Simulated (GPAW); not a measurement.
# Li2Se (Fm-3m): the Se K absorption edge, part 2 of 3

What does one-electron theory with a core hole give for the Se K edge of Li2Se (Fm-3m)?

GPAW 26.7.0; X-ray absorption from dipole matrix elements to empty bands, plane-wave PAW LDA.

So far. Step 2 (The field without a hole): The mesh shows a gap of 2.94 eV, so the hole is first treated in a charged cell, without the excited electron. Step 3 (Spectrum without a core hole, Se atom 1): Main maxima below 30 eV (height): 4.6 eV (1.62), 7.8 eV (1.80), 14.0 eV (1.17) and 23.0 eV (1.01). A K edge sees empty p states on the absorber.

## 5. Spectrum with FCH, Se atom 1

The holes are 7.4 Å apart. In GPAW the data set carries the hole's charge, so charge=0 means a charged cell and charge=-1 a neutral one. The excited electron is left out and a uniform background balances the charge. After the field has converged, empty bands are computed with the density fixed and the dipole matrix elements are summed.

xas.py

```python
import numpy as np
from ase import Atoms
from ase.parallel import parprint, paropen
from gpaw import GPAW, PW, FermiDirac, Mixer, MixerDif, setup_paths
from gpaw.test import gen
setup_paths.insert(0, '.')
gen('Se', name='fch1s', xcname='LDA', corehole=(1, 0, 1), write_xml=True)
from gpaw.mpi import world
world.barrier()

atoms = Atoms('Se6Li12',
    cell=[[3.0025, 6.005, 3.0025],
     [6.005, -3.0025, -3.0025],
     [3.0025, 3.0025, -6.005]],
    scaled_positions=[[0, 0, 0],
     [0.5, 0.16666667, 0.16666667],
     [0, 0.33333333, 0.33333333],
     [0.5, 0.5, 0.5],
     [0, 0.66666667, 0.66666667],
     [0.5, 0.83333333, 0.83333333],
     [0.125, 0.375, 0.625],
     [0.625, 0.54166667, 0.79166667],
     [0.125, 0.70833333, 0.95833333],
     [0.625, 0.875, 0.125],
     [0.125, 0.04166667, 0.29166667],
     [0.625, 0.20833333, 0.45833333],
     [0.375, 0.125, 0.875],
     [0.875, 0.29166667, 0.04166667],
     [0.375, 0.45833333, 0.20833333],
     [0.875, 0.625, 0.375],
     [0.375, 0.79166667, 0.54166667],
     [0.875, 0.95833333, 0.70833333]],
    pbc=True)
atoms.calc = calc = GPAW(legacy_gpaw=True, mode=PW(500), xc='LDA', setups={0: 'fch1s'},
    kpts={'size': (2, 2, 2), 'gamma': True}, occupations=FermiDirac(0.02),
    charge=0, mixer=Mixer(0.1, 5, 50), maxiter=150,
    convergence={'density': 0.0001}, txt='scf.txt')
energy = atoms.get_potential_energy() + calc.get_reference_energy()
ef = calc.get_fermi_level()
out = dict(energy=energy, fermi=ef, forces=atoms.get_forces().tolist())
parprint(f'all-electron energy {energy:.4f} eV, Fermi level {ef:.4f} eV')
ev = np.array([[calc.get_eigenvalues(k, s) for k in range(len(calc.get_ibz_k_points()))] for s in range(calc.get_number_of_spins())])
out['homo'], out['lumo'], out['counts'] = ev[ev < ef].max(), ev[ev > ef].min(), sorted(set((ev < ef).sum((0, 2)).tolist()))
out['filled'] = (ev[:, 0] < ef).sum(1).tolist()

from ase.units import Ha
from gpaw.xas import dipole_matrix_elements
nb = int(calc.get_number_of_electrons() / 2) + 196
top, nb = nb, nb + 8 + nb // 12
nscf = calc.fixed_density(kpts={'size': (2, 2, 2), 'gamma': True}, nbands=nb,
    convergence={'bands': top, 'eigenstates': 1e-5}, maxiter=60, txt='nscf.txt')
cell = atoms.cell.array
ops = [cell.T @ U.T @ np.linalg.inv(cell.T) for U in nscf.wfs.kd.symmetry.op_scc]
filled = [24]  # bands filled in the ground state, by spin
E = np.arange(-6, 34, 0.1)
fwhm = np.interp(E, [4, 25], [2.33, 3.5])
Y, X, zero, highest = 0, 0, 1e9, 1e9
for spin in range(nscf.get_number_of_spins()):
    wfs = nscf.wfs
    A = dipole_matrix_elements(wfs.setups[0])
    eps = np.zeros((wfs.kd.nibzkpts, nb))
    d = np.zeros((3, A.shape[1], wfs.kd.nibzkpts, nb), complex)
    for kpt in wfs.kpt_u:
        if kpt.s == spin and 0 in kpt.P_ani:
            eps[kpt.k] = kpt.eps_n * Ha
            d[:, :, kpt.k] = (kpt.weight * wfs.nspins / 2) ** 0.5 * np.inner(A, kpt.P_ani[0])
    world.sum(eps)
    world.sum(d)
    T = np.einsum('amkn,bmkn->abkn', d, d.conj()).real
    T = sum(np.einsum('ai,ijkn,bj->abkn', R, T, R) for R in ops) / len(ops)
    empty = np.ones_like(eps, bool) & (np.arange(nb) >= filled[spin])
    zero, highest = min(zero, eps[empty].min()), min(highest, eps[:, top - 1].min())
    lines = [(eps, T, empty)] if spin == 0 else lines + [(eps, T, empty)]
for eps, T, empty in lines:
    f = np.einsum('aakn->akn', T).reshape(3, -1)
    x = eps.ravel() - zero
    w = np.interp(x, E, fwhm) / 2.35482
    g = np.exp(-0.5 * ((E[:, None] - x) / w) ** 2) / (w * (2 * np.pi) ** 0.5)
    Y = Y + (f * empty.ravel()) @ g.T
    X = X + (f * ~empty.ravel()) @ g.T
out.update(E=E.round(2).tolist(), xas=Y.tolist(), xes=X.tolist(), zero=zero, valid=highest - zero, nk=len(eps), nb=nb)
for i in range(0, len(E), 10):
    parprint(f'{E[i]:7.2f}', *(f'{v:10.3e}' for v in Y[:, i]))
import json
with paropen('out.json', 'w') as f:
    json.dump(out, f)
```

The run is started by

```sh
OMP_NUM_THREADS=1 mpirun -n 4 gpaw python xas.py
```

Numbers of over 12 decimals in the logs are rounded to 6 here.

The log of the run:

```text
Input parameters:
  convergence: {density: 0.0001}
  kpts: {gamma: True,
         size: (2, 2, 2)}
  maxiter: 150
  mixer: {backend: pulay,
          beta: 0.1,
          method: separate,
          nmaxold: 5,
          weight: 50}
  mode: {ecut: 500.0,
         name: pw}
  occupations: {fixmagmom: False,
                name: fermi-dirac,
                width: 0.02}
  setups: {0: fch1s}

Initialize ...

[... PAW data sets ...]

Reference energy: -385817.164839  # eV

Spin-paired calculation

[... convergence settings ...]
Symmetries present (total): 4
  [... symmetry matrices ...]

8 k-points: 2 x 2 x 2 Monkhorst-Pack grid + [1/4,1/4,1/4]
6 k-points in the irreducible part of the Brillouin zone
       k-points in crystal coordinates                weights
   0:     0.00000000    0.00000000    0.00000000          1/8
   1:     0.00000000    0.50000000    0.00000000          2/8
   2:     0.00000000    0.50000000    0.50000000          1/8
   3:     0.50000000    0.00000000    0.00000000          1/8
   4:     0.50000000    0.50000000    0.00000000          2/8
   5:     0.50000000    0.50000000    0.50000000          1/8

Wave functions: Plane wave expansion
  Cutoff energy: 500.000 eV
  Number of coefficients (min, max): 8222, 8267
  Pulay-stress correction: 0.000000 eV/Ang^3 (de/decut=0.000000)
  Using FFTW library
  Wavefunction extrapolation:
    Improved wavefunction reuse through dual PAW basis

Occupation numbers: Fermi-Dirac:
  width: 0.0200  # eV

Eigensolver
   Davidson(niter=2)

Densities:
  Coarse grid: 40*40*40 grid
  Fine grid: 80*80*80 grid
  Total Charge: 1.000000

Density mixing:
  Method: separate
  Backend: pulay
  Linear mixing parameter: 0.1
  old densities: 5
  Width of damping distribution: 1.1
  Damping of long wavelength oscillations: 50

[... Hamiltonian set-up ...]
Number of atoms: 18
Number of atomic orbitals: 72
Number of bands in calculation: 33
Number of valence electrons: 48
Bands to converge: occupied

... initialized

Initializing position-dependent things.

Density initialized from atomic densities
Creating initial wave functions:
  33 bands from LCAO basis set

                     Li

                Se
                     Li     Li
       Se
            Li     Li      Li
                        Se
                     Li     Li      Li
               Se
                   Li      Li
                               Se

                      Se   Li

Atomic positions and initial magnetic moments

Positions:
   0 Se     0.000000    0.000000    0.000000    ( 0.0000,  0.0000,  0.0000)
   1 Se     3.002500    3.002500   -0.000000    ( 0.0000,  0.0000,  0.0000)
   2 Se     3.002500   -0.000000   -3.002500    ( 0.0000,  0.0000,  0.0000)
   3 Se     6.005000    3.002500   -3.002500    ( 0.0000,  0.0000,  0.0000)
   4 Se     6.005000   -0.000000   -6.005000    ( 0.0000,  0.0000,  0.0000)
   5 Se     9.007500    3.002500   -6.005000    ( 0.0000,  0.0000,  0.0000)
   6 Li     4.503750    1.501250   -4.503750    ( 0.0000,  0.0000,  0.0000)
[...]
15 Li     7.506250    4.503750   -1.501250    ( 0.0000,  0.0000,  0.0000)
  16 Li     7.506250    1.501250   -4.503750    ( 0.0000,  0.0000,  0.0000)
  17 Li    10.508750    4.503750   -4.503750    ( 0.0000,  0.0000,  0.0000)

Unit cell:
           periodic     x           y           z      points  spacing
  1. axis:    yes    3.002500    6.005000    3.002500    40     0.1733
  2. axis:    yes    6.005000   -3.002500   -3.002500    40     0.1523
  3. axis:    yes    3.002500    3.002500   -6.005000    40     0.1523

  Lengths:   7.354593   7.354593   7.354593
  Angles:   60.000000  80.405932  99.594068

Effective grid spacing dv^(1/3) = 0.1719

iter:   1   -86.943118
iter:   2   -86.613175   -2.10  -0.98
iter:   3   -85.995430   -1.84  -1.03
iter:   4   -85.959103   -3.10  -1.33
iter:   5   -85.933366   -2.75  -1.39
iter:   6   -85.926334   -3.31  -2.19
iter:   7   -85.925758c  -3.77  -2.41
iter:   8   -85.924956c  -4.35  -2.72
iter:   9   -85.924829c  -4.66  -2.89
iter:  10   -85.924918c  -4.89  -3.00
iter:  11   -85.924779c  -5.27  -3.01
iter:  12   -85.924776c  -5.95  -3.53
iter:  13   -85.924772c  -6.18  -3.59
iter:  14   -85.924771c  -6.74  -3.67
iter:  15   -85.924771c  -7.24  -4.04c
iter:  16   -85.924770c  -7.47c -4.09c

Converged after 16 iterations.

Dipole moment: (0.000000, -0.000000, -0.000000) |e|*Ang

Energy contributions relative to reference atoms: (reference = -385817.164839)

Kinetic:        +84.577250
Potential:      -97.518734
External:        +0.000000
XC:             -72.778292
Entropy (-ST):   -0.000000
Local:           -0.204994
SIC:             +0.000000
--------------------------
Free energy:    -85.924770
Extrapolated:   -85.924770

Showing only first 2 kpts
 Kpt  Band  Eigenvalues  Occupancy
  0    22      1.67247    2.00000
  0    23      1.68176    2.00000
  0    24      4.44660    0.00000
  0    25      5.79526    0.00000

  1    22      1.06680    2.00000
  1    23      1.39227    2.00000
  1    24      5.40770    0.00000
[...]
Fermi level: 2.90897

Gap: 2.612 eV
Transition (v -> c):
  (s=0, k=0, n=23, [0.00, 0.00, 0.00]) -> (s=0, k=2, n=24, [0.00, 0.50, 0.50])
Direct/indirect transitions are different
Direct gap: 2.742 eV
Transition at: (s=0, k=2, n=23, [0.00, 0.50, 0.50])

Forces in eV/Ang:
  0 Se    0.00000    0.00000    0.00000
  1 Se   -0.16179    0.00000    0.16179
  2 Se   -0.01101    0.00000    0.01101
  3 Se    0.00000    0.00000    0.00000
  4 Se    0.01101    0.00000   -0.01101
  5 Se    0.16179    0.00000   -0.16179
  6 Li    0.35300   -0.27433    0.35300
[...]
15 Li   -0.35300    0.27433   -0.35300
 16 Li    0.03206    0.02930    0.04683
 17 Li   -0.34100   -0.35600    0.26112
Scalar-relativistic atomic LDA calculation for Se (Selenium, Z=34)
Core hole in 1s state (1s occupation: 1.0)
600 radial gridpoints.
|------------------------------------------------|
|------------------------------------------------|
[... the atom generator's iteration count ...]

Energy contributions:
-------------------------
Kinetic:    +1992.176532
XC:           -74.936171
Potential:  -3877.301897
-------------------------
Total:      -1960.061536

state      eigenvalue         ekin         rmax
-----------------------------------------------
1s^1.0 :  -473.814066   594.491378        0.029
2s^2.0 :   -62.777713   119.273514        0.162
2p^6.0 :   -56.419235   117.661311        0.128
3s^2.0 :    -8.945456    28.579454        0.490
3p^6.0 :    -6.765340    26.386029        0.482
3d^10.0:    -2.900021    21.587394        0.429
4s^2.0 :    -1.105925     4.504829        1.414
4p^4.0 :    -0.649487     3.202895        1.619
-----------------------------------------------
(units: Bohr and Hartree)

Generating PAW setup
Kinetic energy of the core from tauc = 1992.701229521997
Cutoffs:
rc(s)=1.600
rc(p)=1.900
rc(d)=1.600
rc(vbar)=1.440
rc(comp)=1.600
rc(nct)=1.900

Kinetic energy of the core states: 1970.355293
Charge: 1.0
Core electrons: 27.0
Valence electrons: 6.0
Pseudo-core charge: 0.688517
Shape function alpha=3.906
Pseudo-electron charge 7.123653
state    eigenvalue         norm
--------------------------------
4s(2) :    -1.105925     1.147115
*s    :    -0.105925
4p(4) :    -0.649487     1.035227
*p    :     0.350513
*d    :     0.000000
--------------------------------

Diagonalizing with gridspacing h=0.050

state   all-electron     PAW
-------------------------------
4s:      -1.105925    -1.106630
4p:      -0.649487    -0.650084
*d:                   -0.134651
*f:                   -0.017877
-------------------------------
all-electron energy -385903.0896 eV, Fermi level 2.9090 eV
[...]
31.00  1.118e-07  9.377e-08  1.118e-07
  32.00  1.140e-07  1.097e-07  1.140e-07
  33.00  1.052e-07  1.148e-07  1.052e-07
```

The job ended after 1.7 min (4 MPI ranks of Arm Neoverse V2, shared host; peak memory 0.39 GiB; 6.8 min of CPU time).

The Se K spectrum, Se atom 1, full core hole (charged cell) (energy from the lowest empty level; intensity scaled to a mean of 1 over the first 20 eV):

| E (eV) | intensity |
| --- | --- |
| -2.0 | 0.00 |
| -0.5 | 0.04 |
| 1.0 | 0.46 |
| 2.5 | 1.11 |
| 4.0 | 1.76 |
| 5.5 | 1.75 |
| 7.0 | 1.37 |
| 8.5 | 0.86 |
| 10.0 | 0.82 |
| 11.5 | 1.06 |
| 13.0 | 0.92 |
| 14.5 | 0.80 |
| 16.0 | 0.69 |
| 17.5 | 0.76 |
| 19.0 | 0.79 |
| 20.5 | 0.80 |
| 22.0 | 0.84 |
| 23.5 | 0.75 |
| 25.0 | 0.68 |
| 26.5 | 0.76 |
| 28.0 | 0.85 |
| 29.5 | 0.95 |
| 31.0 | 1.13 |

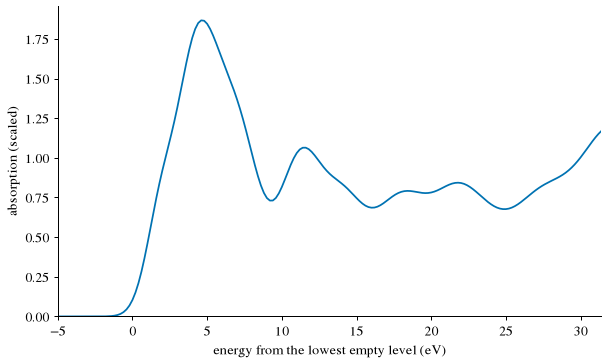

The Se K edge, Se atom 1, full core hole (charged cell): main maxima at 4.6, 11.6 and 21.8 eV.

Main maxima below 30 eV (height): 4.6 eV (1.87), 11.6 eV (1.06) and 21.8 eV (0.84). 

## 6. Excitation energy, Se atom 1

With the excited electron kept in the cell the system stays neutral, and the energy difference is an excitation energy by itself. In a small cell that electron takes up a good share of the lowest empty band, or all of one, which shifts the value from the true onset.

Changed against the first core-hole run: core hole to XCH, with the smearing that suits a partly filled band.

scf.py

```python
import numpy as np
from ase import Atoms
from ase.parallel import parprint, paropen
from gpaw import GPAW, PW, FermiDirac, Mixer, MixerDif, setup_paths
from gpaw.test import gen
setup_paths.insert(0, '.')
gen('Se', name='fch1s', xcname='LDA', corehole=(1, 0, 1), write_xml=True)
from gpaw.mpi import world
world.barrier()

atoms = Atoms('Se6Li12',
    cell=[[3.0025, 6.005, 3.0025],
     [6.005, -3.0025, -3.0025],
     [3.0025, 3.0025, -6.005]],
    scaled_positions=[[0, 0, 0],
     [0.5, 0.16666667, 0.16666667],
     [0, 0.33333333, 0.33333333],
     [0.5, 0.5, 0.5],
     [0, 0.66666667, 0.66666667],
     [0.5, 0.83333333, 0.83333333],
     [0.125, 0.375, 0.625],
     [0.625, 0.54166667, 0.79166667],
     [0.125, 0.70833333, 0.95833333],
     [0.625, 0.875, 0.125],
     [0.125, 0.04166667, 0.29166667],
     [0.625, 0.20833333, 0.45833333],
     [0.375, 0.125, 0.875],
     [0.875, 0.29166667, 0.04166667],
     [0.375, 0.45833333, 0.20833333],
     [0.875, 0.625, 0.375],
     [0.375, 0.79166667, 0.54166667],
     [0.875, 0.95833333, 0.70833333]],
    pbc=True)
atoms.calc = calc = GPAW(legacy_gpaw=True, mode=PW(500), xc='LDA', setups={0: 'fch1s'},
    kpts={'size': (2, 2, 2), 'gamma': True}, occupations=FermiDirac(0.04),
    charge=-1, mixer=Mixer(0.1, 5, 50), maxiter=150,
    convergence={'density': 0.0001}, txt='scf.txt')
energy = atoms.get_potential_energy() + calc.get_reference_energy()
ef = calc.get_fermi_level()
out = dict(energy=energy, fermi=ef, forces=atoms.get_forces().tolist())
parprint(f'all-electron energy {energy:.4f} eV, Fermi level {ef:.4f} eV')
ev = np.array([[calc.get_eigenvalues(k, s) for k in range(len(calc.get_ibz_k_points()))] for s in range(calc.get_number_of_spins())])
out['homo'], out['lumo'], out['counts'] = ev[ev < ef].max(), ev[ev > ef].min(), sorted(set((ev < ef).sum((0, 2)).tolist()))
out['filled'] = (ev[:, 0] < ef).sum(1).tolist()
import json
with paropen('out.json', 'w') as f:
    json.dump(out, f)
```

The run is started by

```sh
OMP_NUM_THREADS=1 mpirun -n 4 gpaw python scf.py
```

The log of the run:

```text
Input parameters:
  charge: -1
  convergence: {density: 0.0001}
  kpts: {gamma: True,
         size: (2, 2, 2)}
  maxiter: 150
  mixer: {backend: pulay,
          beta: 0.1,
          method: separate,
          nmaxold: 5,
          weight: 50}
  mode: {ecut: 500.0,
         name: pw}
  occupations: {fixmagmom: False,
                name: fermi-dirac,
                width: 0.04}
  setups: {0: fch1s}

Initialize ...

[...]
4s(2) :    -1.105925     1.147115
*s    :    -0.105925
4p(4) :    -0.649487     1.035227
*p    :     0.350513
*d    :     0.000000
--------------------------------

Diagonalizing with gridspacing h=0.050

state   all-electron     PAW
-------------------------------
4s:      -1.105925    -1.106630
4p:      -0.649487    -0.650084
*d:                   -0.134651
*f:                   -0.017877
-------------------------------
all-electron energy -385898.8104 eV, Fermi level 4.7803 eV
[key lines of the parts left out:]
Converged after 16 iterations.
Dipole moment: (0.000000, -0.000000, -0.000000) |e|*Ang
Free energy:    -81.645568
Fermi level: 4.78025
```

It took 13 s on 4 MPI ranks; peak memory 0.27 GiB.

## 7. Supercell without a hole, the energy reference

The cell and mesh change for the next run, so it gets a reference energy of its own.

scf.py

```python
import numpy as np
from ase import Atoms
from ase.parallel import parprint, paropen
from gpaw import GPAW, PW, FermiDirac, Mixer, MixerDif, setup_paths
from gpaw.test import gen
setup_paths.insert(0, '.')
gen('Se', name='nch1s', xcname='LDA', corehole=(1, 0, 0), write_xml=True)
from gpaw.mpi import world
world.barrier()

atoms = Atoms('Se2Li4',
    cell=[[0, -3.0025, -3.0025],
     [0, -3.0025, 3.0025],
     [-6.005, 0, 0]],
    scaled_positions=[[0, 0, 0],
     [0.5, 0.5, 0.5],
     [0.5, 0, 0.25],
     [0, 0.5, 0.75],
     [0.5, 0, 0.75],
     [0, 0.5, 0.25]],
    pbc=True)
atoms.calc = calc = GPAW(legacy_gpaw=True, mode=PW(500), xc='LDA', setups={0: 'nch1s'},
    kpts={'size': (3, 3, 2), 'gamma': True}, occupations=FermiDirac(0.02),
    charge=0, mixer=Mixer(0.1, 5, 50), maxiter=150,
    convergence={'density': 0.0001}, txt='scf.txt')
energy = atoms.get_potential_energy() + calc.get_reference_energy()
ef = calc.get_fermi_level()
out = dict(energy=energy, fermi=ef, forces=atoms.get_forces().tolist())
parprint(f'all-electron energy {energy:.4f} eV, Fermi level {ef:.4f} eV')
ev = np.array([[calc.get_eigenvalues(k, s) for k in range(len(calc.get_ibz_k_points()))] for s in range(calc.get_number_of_spins())])
out['homo'], out['lumo'], out['counts'] = ev[ev < ef].max(), ev[ev > ef].min(), sorted(set((ev < ef).sum((0, 2)).tolist()))
out['filled'] = (ev[:, 0] < ef).sum(1).tolist()
import json
with paropen('out.json', 'w') as f:
    json.dump(out, f)
```

The log of the run:

```text
Input parameters:
  convergence: {density: 0.0001}
  kpts: {gamma: True,
         size: (3, 3, 2)}
  maxiter: 150
  mixer: {backend: pulay,
          beta: 0.1,
          method: separate,
          nmaxold: 5,
          weight: 50}
  mode: {ecut: 500.0,
         name: pw}
  occupations: {fixmagmom: False,
                name: fermi-dirac,
                width: 0.02}
  setups: {0: nch1s}

Initialize ...

[...]
4s(2) :    -0.642093     1.095786
*s    :     0.357907
4p(4) :    -0.244602     1.027373
*p    :     0.755398
*d    :     0.000000
--------------------------------

Diagonalizing with gridspacing h=0.050

state   all-electron     PAW
-------------------------------
4s:      -0.642093    -0.642657
4p:      -0.244602    -0.244988
*d:                    0.040490
*f:                    0.073581
-------------------------------
all-electron energy -132856.8764 eV, Fermi level 2.6440 eV
[key lines of the parts left out:]
Converged after 16 iterations.
Dipole moment: (-0.000000, -0.000000, -0.000000) |e|*Ang
Free energy:    -24.093985
Fermi level: 2.64396
```

Run time: 3.8 s. Hardware: 4 MPI ranks; peak memory 0.17 GiB.

(Part 2 of 3 ends here.)

[Banner, clock and machine lines of the logs are left out without a mark of their own.]

[Logs are printed without paths, hosts, clocks, repeated set-up lines and the standing remarks that a program may print on its own settings, such as how far it seeks lower states.]

[Hosts, paths, dates, database ids (printed as entryN), source tags and the programs' standing remarks are cut or masked in the printed files.]

[Lists of maxima count a maximum above −3 eV only where it reaches 4 % of the highest in the window and stands out from its surroundings by 2 % of it (1.5 % where it reaches 55 %); shoulders and weaker maxima are passed over, and of the rest the first, up to two pre-edge ones and the few strongest are named.]
